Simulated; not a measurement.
**Magnetic state of GdSi2Ni2 from several starts**

Aim: find out whether GdSi2Ni2 carries moments, and which collinear order costs least.

Main program and level: unnamed code; PBE with U = 6 eV on Gd f; plane-wave spin-polarised DFT, collinear, PAW, self-consistent single point; PAW set soft_1.

**1. The starting structure**

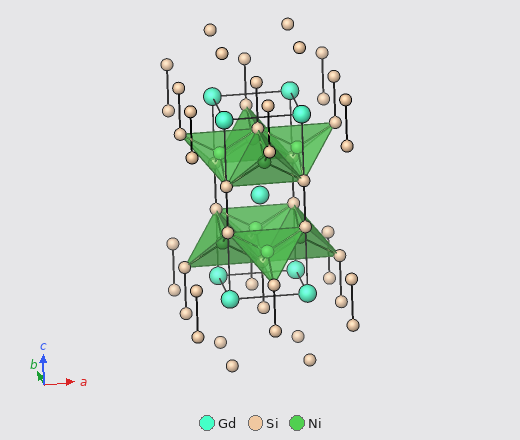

The starting structure, seen slightly off an axis (gadolinium teal, silicon light orange, nickel green). This picture shows the conventional cell, with its axes. Some periodic images of atoms are drawn too.

**2. Run 1 (ferro +++)**

The first start has every moment pointing the same way.

Input file input.yaml:

```yaml
crystal:
  lattice:
    - [-1.98451764, 1.98451764, 4.7653204]
    - [1.98451764, -1.98451764, 4.7653204]
    - [1.98451764, 1.98451764, -4.7653204]
  atoms:
    - { symbol: Gd, position: [0.0, 0.0, 0.0], spin: 7.0 }
    - { symbol: Si, position: [0.62875996, 0.62875996, 0.0] }
    - { symbol: Si, position: [0.37124004, 0.37124004, 0.0] }
    - { symbol: Ni, position: [0.25, 0.75, 0.5], spin: 1.0 }
    - { symbol: Ni, position: [0.75, 0.25, 0.5], spin: 1.0 }
magnetization:
  spin_polarized: true
kpoints:
  mp_grid: { grid: [12, 12, 12] }
hamiltonian:
  xc: pbe
  hubbard:
    sites: [{ species: Gd, l: f, u_eff: 6.0 }]
    projectors: ortho-atomic
  pseudopotentials: { kind: paw, paw: { folder: soft_1 } }
scf:
  occupations: { method: fermi_dirac, width: 0.05 }
  lower_state_search: "off"
checkpoint:
  write: ground.run
  compress: false
  write_wavefunctions: false
  write_every: 100000
output:
  write_density: true
  write_potential: true
  elf: true
  volumetric_format: npy
```

The run is started by

```
dft run input.yaml --threads 4 --pin off --max-ram 8192MiB --backend cpu --events-out ev --progress --plain --runs-dir out
```

Numbers of over 12 decimals in the logs are rounded to 6 here.

Log:

```text
Engine: dft, aarch64-unknown-linux-gnu
Pseudopotentials: kind: paw
Pseudopotential: Gd, paw, valence charge 18, recommended cutoff 420 eV (normal), soft_1/Gd.paw
Pseudopotential: Si, paw, valence charge 4, recommended cutoff 420 eV (normal), soft_1/Si.paw
Pseudopotential: Ni, paw, valence charge 18, recommended cutoff 420 eV (normal), soft_1/Ni.paw
Functional definition: PBE
  parameter kappa = 0.804
  parameter beta = 0.066725
  exchange = pbe_x(kappa = kappa, mu = beta*pi^2/3)
  correlation = pbe_c(beta = beta)
Crystal: 5 atoms, lattice volume = 75.069 Å³
Basis set: ecut = 420 eV, 1459 PW (Γ)
Bands: 43, of which v1, the nominal top of the filled ones, is band 31 counted from 1 (30 counted from 0)
Symmetry: 16 space group operations
Space group: I4/mmm (ITA 139), of the structure as read, at distance tolerance 4.2e-5 Å
Magnetic group: BNS 139.531 (UNI 1191), of the structure as read, at distance tolerance 4.2e-5 Å
k-points: 163 of 1728
Non-local potential: Gd, projectors of the file, l = 0: 3, l = 1: 2, l = 2: 2, l = 3: 3
Non-local potential: Si, projectors of the file, l = 0: 2, l = 1: 2, l = 2: 1
Non-local potential: Ni, projectors of the file, l = 0: 3, l = 1: 2, l = 2: 3, l = 3: 1
PAW form: soft (Blöchl's): semilocal exchange-correlation on the pseudo side does not see the compensation charge
PAW one-centre angular grid: Gd, 590 points (default); XC on 64 Gauss nodes
PAW one-centre angular grid: Si, 110 points (default); XC on 64 Gauss nodes
PAW one-centre angular grid: Ni, 590 points (default); XC on 64 Gauss nodes
Initial density: superposition of atomic densities (chi_scale 0.1, normalization cell, long waves kept (reshape's long-wave potential 0.00 eV rms))
Starting moments: Σ|m| = 9 μB on 3 of 5 sites
Initial wavefunctions: pseudopotential atomic-orbital guess
Functional: x = pbe(κ = 0.804, μ = 0.219515), c = pbe(β = 0.066725)
SCF iter   1: F=—  HF=-22285.274147 eV  |F-HF|=—  |Δ(HF+E_count)|=         —  Δρ=1.95e-1 (↑1.72e-1 ↓1.95e-1)  dr2=6.35e0  dr2_m=2.09e1  M=8.541 μB ∫|m|=8.685 μB  β_m=0.30  ethr=3.10e-3  ⟨swp⟩=6.9  Hψ=56784  notcnv=0  defer=2
preconditioner: auto → Kerker (q_TF=auto, 2.643 Å⁻¹)  [metal: Δε(μ)=0.002 eV  Ē_g=9.782 eV  σ=0.050 eV  W_gap=0.01  n_scr=32 (ndim 8)  ℏωp=28.4 eV  f_vac=0.000  D(μ)=3.45/eV (n_scr^D=32)]
spin=Collinear: Kerker preconditioning applied to the charge; magnetization (m = ρ↑ − ρ↓) channel mixes plain (no charge-response kernel on spin).
SCF iter   2: F=—  HF=-22286.242964 eV  |F-HF|=—  |Δ(HF+E_count)|=   9.69e-1  Δρ=1.54e-1 (↑1.15e-1 ↓1.54e-1)  dr2=2.44e0  dr2_m=1.20e1  M=7.941 μB ∫|m|=8.057 μB  β_m=0.30  ethr=3.10e-3  ⟨swp⟩=3.3  Hψ=29017  notcnv=0  defer=1010
SCF iter   3: F=—  HF=-22286.866825 eV  |F-HF|=—  |Δ(HF+E_count)|=   6.24e-1  Δρ=1.01e-1 (↑8.71e-2 ↓1.01e-1)  dr2=3.30e-1  dr2_m=6.03e0  M=7.923 μB ∫|m|=8.055 μB  β_m=0.30  ethr=3.10e-3  ⟨swp⟩=2.4  Hψ=22930  notcnv=0  defer=1023
SCF iter   4: F=—  HF=-22287.265142 eV  |F-HF|=—  |Δ(HF+E_count)|=   3.98e-1  Δρ=7.30e-2 (↑6.80e-2 ↓7.30e-2)  dr2=9.76e-2  dr2_m=3.41e0  M=7.791 μB ∫|m|=7.923 μB  β_m=0.30  ethr=5.33e-4  ⟨swp⟩=2.9  Hψ=24931  notcnv=0  defer=1022
SCF iter   5: F=—  HF=-22287.485810 eV  |F-HF|=—  |Δ(HF+E_count)|=   2.21e-1  Δρ=5.41e-2 (↑5.23e-2 ↓5.41e-2)  dr2=1.11e-1  dr2_m=1.92e0  M=7.695 μB ∫|m|=7.821 μB  β_m=0.30  ethr=1.57e-4  ⟨swp⟩=2.6  Hψ=24359  notcnv=0  defer=1022
SCF iter   6: F=—  HF=-22287.593598 eV  |F-HF|=—  |Δ(HF+E_count)|=   1.08e-1  Δρ=3.94e-2 (↑3.94e-2 ↓3.60e-2)  dr2=2.11e-2  dr2_m=9.71e-1  M=7.656 μB ∫|m|=7.781 μB  β_m=0.30  ethr=1.57e-4  ⟨swp⟩=2.6  Hψ=24781  notcnv=0  defer=1026
SCF iter   7: F=—  HF=-22287.665915 eV  |F-HF|=—  |Δ(HF+E_count)|=   7.23e-2  Δρ=2.98e-2 (↑2.98e-2 ↓2.57e-2)  dr2=4.60e-2  dr2_m=5.17e-1  M=7.607 μB ∫|m|=7.726 μB  β_m=0.30  ethr=3.41e-5  ⟨swp⟩=2.6  Hψ=25194  notcnv=0  defer=993
Mixer restart at iter 7: flushing history
spin-set hold released at iteration 7 (site moments contracting): the magnetisation degrees of freedom join the quasi-Newton model from the next iteration; the mixer history was flushed
SCF iter   8: F=—  HF=-22287.699074 eV  |F-HF|=—  |Δ(HF+E_count)|=   3.32e-2  Δρ=2.07e-2 (↑2.07e-2 ↓2.04e-2)  dr2=4.31e-4  dr2_m=2.90e-1  M=7.550 μB ∫|m|=7.661 μB  β_m=0.65  ethr=3.41e-5  ⟨swp⟩=2.6  Hψ=23024  notcnv=0  defer=993
SCF iter   9: F=—  HF=-22287.861805 eV  |F-HF|=—  |Δ(HF+E_count)|=   1.63e-1  Δρ=2.59e-2 (↑2.59e-2 ↓2.16e-2)  dr2=1.16e0  dr2_m=3.85e-3  M=7.428 μB ∫|m|=7.526 μB  β_m=0.65  ethr=6.94e-7  ⟨swp⟩=4.5  Hψ=43290  notcnv=0  defer=990
SCF iter  10: F=—  HF=-22287.745759 eV  |F-HF|=—  |Δ(HF+E_count)|=   1.16e-1  Δρ=7.08e-3 (↑1.17e-3 ↓7.08e-3)  dr2=2.71e-2  dr2_m=9.01e-3  M=7.356 μB ∫|m|=7.441 μB  β_m=0.82  ethr=6.94e-7  ⟨swp⟩=4.1  Hψ=45524  notcnv=0  defer=928
SCF iter  11: F=—  HF=-22287.746623 eV  |F-HF|=—  |Δ(HF+E_count)|=   8.63e-4  Δρ=2.37e-3 (↑1.07e-3 ↓2.37e-3)  dr2=2.44e-3  dr2_m=1.50e-3  M=7.309 μB ∫|m|=7.385 μB  β_m=0.72  ethr=6.94e-7  ⟨swp⟩=3.0  Hψ=30610  notcnv=0  defer=928
SCF iter  12: F=—  HF=-22287.745543 eV  |F-HF|=—  |Δ(HF+E_count)|=   1.08e-3  Δρ=7.50e-4 (↑7.50e-4 ↓2.16e-4)  dr2=1.39e-4  dr2_m=1.53e-4  M=7.281 μB ∫|m|=7.354 μB  β_m=0.73  ethr=6.94e-7  ⟨swp⟩=3.0  Hψ=27418  notcnv=0  defer=928
SCF iter  13: F=—  HF=-22287.745676 eV  |F-HF|=—  |Δ(HF+E_count)|=   1.33e-4  Δρ=7.26e-4 (↑7.26e-4 ↓6.10e-4)  dr2=9.46e-4  dr2_m=4.20e-6  M=7.271 μB ∫|m|=7.343 μB  β_m=0.86  ethr=2.25e-7  ⟨swp⟩=2.0  Hψ=22371  notcnv=0  defer=928
SCF iter  14: F=—  HF=-22287.745602 eV  |F-HF|=—  |Δ(HF+E_count)|=   7.39e-5  Δρ=4.52e-5 (↑3.11e-5 ↓4.52e-5)  dr2=4.99e-7  dr2_m=9.61e-7  M=7.268 μB ∫|m|=7.340 μB  β_m=0.79  ethr=2.25e-7  ⟨swp⟩=2.0  Hψ=17458  notcnv=0  defer=928
SCF iter  15: F=—  HF=-22287.745596 eV  |F-HF|=—  |Δ(HF+E_count)|=   6.28e-6  Δρ=1.26e-5 (↑1.26e-5 ↓1.09e-5)  dr2=1.94e-7  dr2_m=2.70e-8  M=7.269 μB ∫|m|=7.341 μB  β_m=0.89  ethr=8.05e-10  ⟨swp⟩=2.4  Hψ=24110  notcnv=0  defer=928
SCF iter  16: F=-22287.745596 eV  HF=-22287.745596 eV  |F-HF|=5.13e-9  |Δ(HF+E_count)|=   6.70e-8  Δρ=3.77e-6 (↑3.77e-6 ↓1.41e-6)  dr2=9.61e-9  dr2_m=2.45e-9  M=7.269 μB ∫|m|=7.341 μB  ethr=1.61e-10  ⟨swp⟩=10.0  Hψ=51495  notcnv=0
SCF 1 converged in 16 iterations: F = -22287.745596 eV  dr2 = 9.61e-9
  greatest PAW one-centre occupation: 1.000 electrons in one spin orbital (limit 2), on the Ni atom at site 4 (counted from 0), in its partial waves of l = 1
SCF converged after 16 iterations
Magnetization: 7.2690 μB (34.6345 up, 27.3655 down)
Absolute magnetization: 7.3414 μB (∫|ρ↑−ρ↓|, with the PAW one-centre terms)
Spin contamination: 0.0298 ħ² per cell (⟨S²⟩ above its minimum at these occupations)
Per-site moments (μB) at R_I (Å): [(7.076242, 1.263527), (-0.00846049, 0.947267), (-0.00846049, 0.947267), (0.039862, 0.947267), (0.039862, 0.947267)]
Free energy (F): -22287.745596 eV
Harris-Foulkes:  -22287.745596 eV  (|F-HF|=5.13e-9)
Internal energy: -22287.718620 eV  (E = F + TS)
E sigma→0 (E₀):  -22287.732108 eV
Entropy (-TS):   -0.026976 eV (-5.395 meV/atom)
Fermi energy:    14.438932 eV
--- Per-component energies (eV) ---
  E_band       = -648.409360
  E_kinetic    = 1130.109364
  E_local      = -9745.646562  (includes V_loc(G=0)·N_el)
  E_nonlocal   = 252.150116
  E_hartree    = 4884.545027
  E_xc         = -561.095956
  E_vxc        = -612.151659  (∫ρ·V_xc dr)
  E_hubbard    = 0.116342  (on-site DFT+U / exact-exchange correction)
  E_vhub       = -20.841360  (the Hubbard potential's part of the band-sum identity)
  E_paw        = -10842.395537  (= ΣΔE_a)
  E_vpaw       = -1421.129971  (= ΣTr[D̂ρ^β])
  E_aug_tail   = 0.001803  (compensation charges beyond the density's cutoff)
  E_ewald      = -7405.503217
  E_smearing   = -0.026976  (= −TS)
  E_closure    = -0.000000  (closes the sum)
  Σ components = -22287.745596   (vs F -22287.745596, Δ=0.00e0)
--- Band table (eV; the first three rows and the last of 326) ---
  k-point 0 ↑: bands = [... 27 lower, 12.1028, 12.6817, 12.8940, 12.9872, 13.0548, 13.0548, 13.5761, 13.6385, ... 8 higher]
  k-point 1 ↑: bands = [... 27 lower, 12.4422, 12.6186, 12.8965, 12.9154, 12.9311, 13.0394, 13.6071, 13.7477, ... 8 higher]
  k-point 2 ↑: bands = [... 27 lower, 12.5600, 12.7366, 12.7855, 12.7966, 12.8424, 13.0401, 13.5474, 13.8884, ... 8 higher]
  k-point 162 ↓: bands = [... 27 lower, 15.0230, 17.7059, 17.7316, 17.7316, 17.7849, 17.8556, 17.8556, 17.9017, ... 8 higher]
Occupation matrices written to <dir>
```

Elapsed: 32 s, on 4 threads of Arm Neoverse V2, shared host; peak memory 1.1 GiB; 2.1 min of CPU time.

The column dr2 measures how far the density is from self-consistency, as an energy; F and HF (Harris–Foulkes) agree once it is small.

Site moment by atom:

```
atom  site moment (μB)
 Gd1              7.08
 Si2             -0.01
 Si3             -0.01
 Ni4              0.04
 Ni5              0.04
```

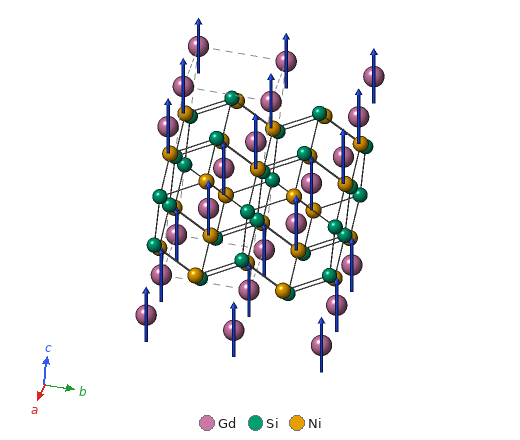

Site moment as arrows, the longest 7.08 μB. Up and down stand for the sign. Arrows give size and sign along the axis of quantisation, drawn up and down the page. 2×2×1 conventional cells are drawn. Some periodic images of atoms are drawn too.

The run ends ferromagnetic, with moments up to 7.08 μB; some typed moments fell under 0.15 μB.

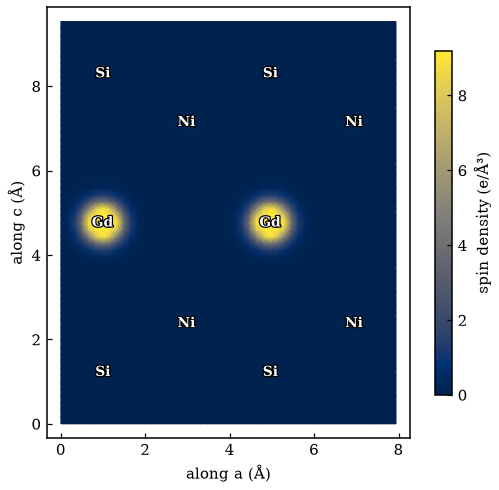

Spin density in the ac plane of the conventional cell at fractional y = 0.000, with atoms of Gd and Si and Ni within 0.2 Å of it. The map starts off the cell's origin, so that atoms lie inside it.

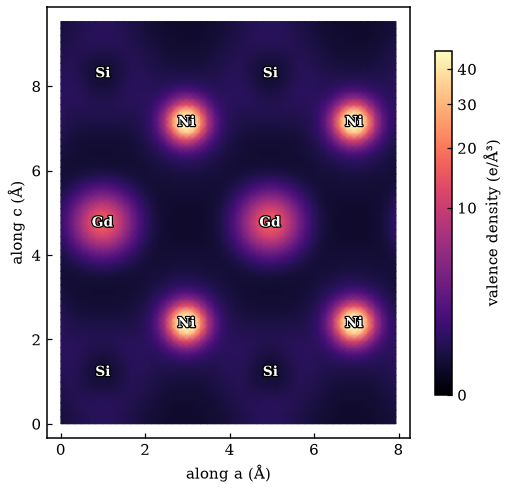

Valence density in the ac plane of the conventional cell at fractional y = 0.000, with atoms of Gd and Si and Ni within 0.2 Å of it. It is the smooth field of the valence electrons, not physical close to the nuclei. The map starts off the cell's origin, so that atoms lie inside it. The colour scale is stretched toward low values.

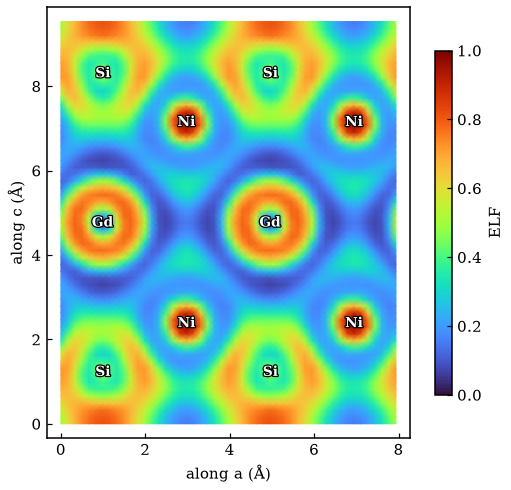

ELF in the ac plane of the conventional cell at fractional y = 0.000, with atoms of Gd and Si and Ni within 0.2 Å of it. It is the smooth field of the valence electrons, not physical close to the nuclei. The map starts off the cell's origin, so that atoms lie inside it.

**3. Run 2 (antiferro q=(0,1/2,0) +−+−−+)**

Wavevectors q are in fractions of the reciprocal vectors of the first cell as typed.

Opposed moments come next; the k mesh has the same density, so that energies compare.

The cell is doubled to 10 atoms to hold this order.

input.yaml, the sections that differ from step 2:

```yaml
crystal:
  lattice:
    - [-1.98451764, 1.98451764, 4.7653204]
    - [3.96903528, -3.96903528, 9.5306408]
    - [1.98451764, 1.98451764, -4.7653204]
  atoms:
    - { symbol: Gd, position: [0.0, 0.0, 0.0], spin: 7.0 }
    - { symbol: Gd, position: [0.0, 0.5, 0.0], spin: -7.0 }
    - { symbol: Si, position: [0.62875996, 0.31437998, 0.0] }
    - { symbol: Si, position: [0.62875996, 0.81437998, 0.0] }
    - { symbol: Si, position: [0.37124004, 0.18562002, 0.0] }
    - { symbol: Si, position: [0.37124004, 0.68562002, 0.0] }
    - { symbol: Ni, position: [0.25, 0.375, 0.5], spin: 1.0 }
    - { symbol: Ni, position: [0.25, 0.875, 0.5], spin: -1.0 }
    - { symbol: Ni, position: [0.75, 0.125, 0.5], spin: -1.0 }
    - { symbol: Ni, position: [0.75, 0.625, 0.5], spin: 1.0 }
kpoints:
  mp_grid: { grid: [12, 6, 12] }
# magnetization, hamiltonian, scf, checkpoint: as in step 2
# output: removed
```

Log:

```text
[...]
Crystal: 10 atoms, lattice volume = 150.138 Å³
Basis set: ecut = 420 eV, 2933 PW (Γ)
Bands: 86, of which v1, the nominal top of the filled ones, is band 62 counted from 1 (61 counted from 0)
Symmetry: 4 space group operations
[...]
k-points: 242 of 864
[...]
Starting moments: Σ|m| = 18 μB on 6 of 10 sites
Starting magnetic order: antiferromagnet; a translation exchanges its spin sublattices: spin-degenerate at every k-point
[...]
the translation (0, 0.5, 0) carries every atom to within crystal.symmetry.tolerance of an atom of its element with the starting moment reversed, but both spin channels are solved: the dense FFT box has an odd point count along it
SCF iter   1: F=—  HF=-44570.612361 eV  |F-HF|=—  |Δ(HF+E_count)|=         —  Δρ=1.84e-1 (↑1.84e-1 ↓1.84e-1)  dr2=1.18e1  dr2_m=4.22e1  M=0.000 μB ∫|m|=17.045 μB  β_m=0.30  ethr=3.10e-3  ⟨swp⟩=5.8  Hψ=163329  notcnv=0  defer=1271
[...]
SCF iter  19: F=-44575.494913 eV  HF=-44575.494913 eV  |F-HF|=4.59e-8  |Δ(HF+E_count)|=   5.56e-8  Δρ=3.89e-6 (↑3.33e-6 ↓3.89e-6)  dr2=5.55e-8  dr2_m=2.15e-9  M=-0.000 μB ∫|m|=14.585 μB  ethr=8.06e-11  ⟨swp⟩=2.8  Hψ=102636  notcnv=0
SCF 1 converged in 19 iterations: F = -44575.494913 eV  dr2 = 5.55e-8
[...]
SCF converged after 19 iterations
Magnetization: -0.0000 μB (62.0000 up, 62.0000 down)
Absolute magnetization: 14.6040 μB (∫|ρ↑−ρ↓|, with the PAW one-centre terms)
[...]
Per-site moments (μB) at R_I (Å): [(7.078901, 1.263527), (-7.078901, 1.263527), (0.000761107, 0.947267), (-0.000761274, 0.947267), (-0.000761274, 0.947267), (0.000761107, 0.947267), (-0.013895, 0.947267), (0.013887, 0.947267), (0.013887, 0.947267), (-0.013895, 0.947267)]
Free energy (F): -44575.494913 eV
[...]
Internal energy: -44575.439832 eV  (E = F + TS)
E sigma→0 (E₀):  -44575.467372 eV
Entropy (-TS):   -0.055081 eV (-5.508 meV/atom)
Fermi energy:    14.432761 eV
[...]
Occupation matrices written to <dir>
```

Elapsed: 3.1 min, on 4 threads; peak memory 4.6 GiB.

Site moment by atom:

```
atom  site moment (μB)
 Gd1              7.08
 Gd2             -7.08
 Si3              0.00
 Si4              0.00
 Si5              0.00
 Si6              0.00
 Ni7             -0.01
 Ni8              0.01
 Ni9              0.01
Ni10             -0.01
```

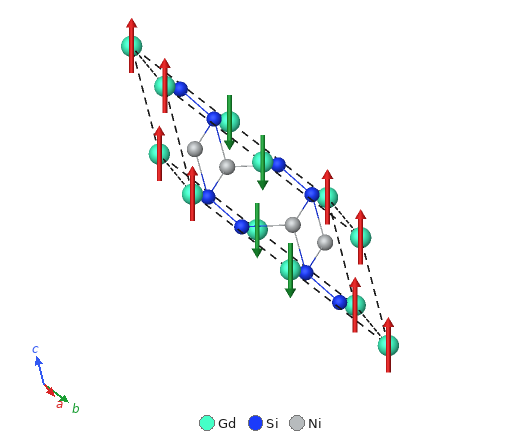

Site moment as arrows, the longest 7.08 μB. Up and down stand for the sign. Arrows give size and sign along the axis of quantisation, drawn up and down the page. The two directions have two colours. Some periodic images of atoms are drawn too.

The run ends antiferromagnetic, with moments up to 7.08 μB; some typed moments fell under 0.15 μB, 0.372 meV an atom below the first run in free energy.

**4. Run 3 (antiferro q=(0,0,1/2) +−+−−+)**

The density is converged from the given moments; the state reached depends on that start.

The cell is doubled to 10 atoms to hold this order.

This run holds the same structure in another cell (b 11.061 → 5.530 Å, c 5.530 → 11.061 Å).

input.yaml, the sections that differ from step 3:

```yaml
crystal:
  lattice:
    - [-1.98451764, 1.98451764, 4.7653204]
    - [1.98451764, -1.98451764, 4.7653204]
    - [3.96903528, 3.96903528, -9.5306408]
  atoms:
    - { symbol: Gd, position: [0.0, 0.0, 0.0], spin: 7.0 }
    - { symbol: Gd, position: [0.0, 0.0, 0.5], spin: -7.0 }
    - { symbol: Si, position: [0.62875996, 0.62875996, 0.0] }
    - { symbol: Si, position: [0.62875996, 0.62875996, 0.5] }
    - { symbol: Si, position: [0.37124004, 0.37124004, 0.0] }
    - { symbol: Si, position: [0.37124004, 0.37124004, 0.5] }
    - { symbol: Ni, position: [0.25, 0.75, 0.25], spin: 1.0 }
    - { symbol: Ni, position: [0.25, 0.75, 0.75], spin: -1.0 }
    - { symbol: Ni, position: [0.75, 0.25, 0.25], spin: -1.0 }
    - { symbol: Ni, position: [0.75, 0.25, 0.75], spin: 1.0 }
kpoints:
  mp_grid: { grid: [12, 12, 6] }
# magnetization, hamiltonian, scf, checkpoint: as in step 3
```

Log:

```text
[...]
Crystal: 10 atoms, lattice volume = 150.138 Å³
Basis set: ecut = 420 eV, 2933 PW (Γ)
Bands: 86, of which v1, the nominal top of the filled ones, is band 62 counted from 1 (61 counted from 0)
Symmetry: 4 space group operations
[...]
k-points: 260 of 864
[...]
Starting moments: Σ|m| = 18 μB on 6 of 10 sites
[...]
Free energy (F): -44575.497538 eV
[...]
Internal energy: -44575.441852 eV  (E = F + TS)
E sigma→0 (E₀):  -44575.469695 eV
Entropy (-TS):   -0.055686 eV (-5.569 meV/atom)
Fermi energy:    14.438230 eV
[...]
Occupation matrices written to <dir>
[key lines of the parts left out:]
SCF converged after 19 iterations
Magnetization: 0.0000 μB (62.0000 up, 62.0000 down)
```

It took 3 min on 4 threads; peak memory 4.9 GiB; 12 min of CPU time.

Site moment by atom:

```
atom  site moment (μB)
 Gd1              7.08
 Gd2             -7.08
 Si3              0.00
 Si4              0.00
 Si5              0.00
 Si6              0.00
 Ni7              0.00
 Ni8              0.00
 Ni9              0.00
Ni10              0.00
```

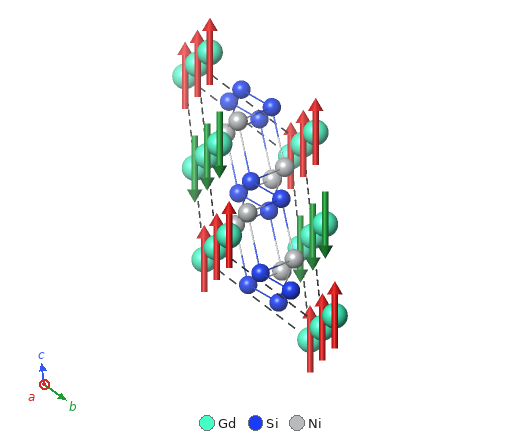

Site moment as arrows, the longest 7.08 μB. Up and down stand for the sign. Arrows give size and sign along the axis of quantisation, drawn up and down the page. The two directions have two colours. 2×1×1 cells are drawn. Some periodic images of atoms are drawn too.

The run ends antiferromagnetic, with moments up to 7.08 μB; some typed moments fell under 0.15 μB, 0.635 meV an atom below the first run in free energy.

[end of part 1 of 2]

[Logs and program files are shortened in this print: banners, set-up blocks, solver, clock and traceback lines can be left out without a mark of their own.]

[Logs are printed without paths, hosts, clocks, repeated set-up lines and the standing remarks that a program may print on its own settings, such as how far it seeks lower states.]

[Hosts, paths, dates, database ids (printed as entryN), source tags and the programs' standing remarks are cut or masked in the printed files.]

[Where a cell is said to come from a database of computed structures, the database is the Materials Project.]
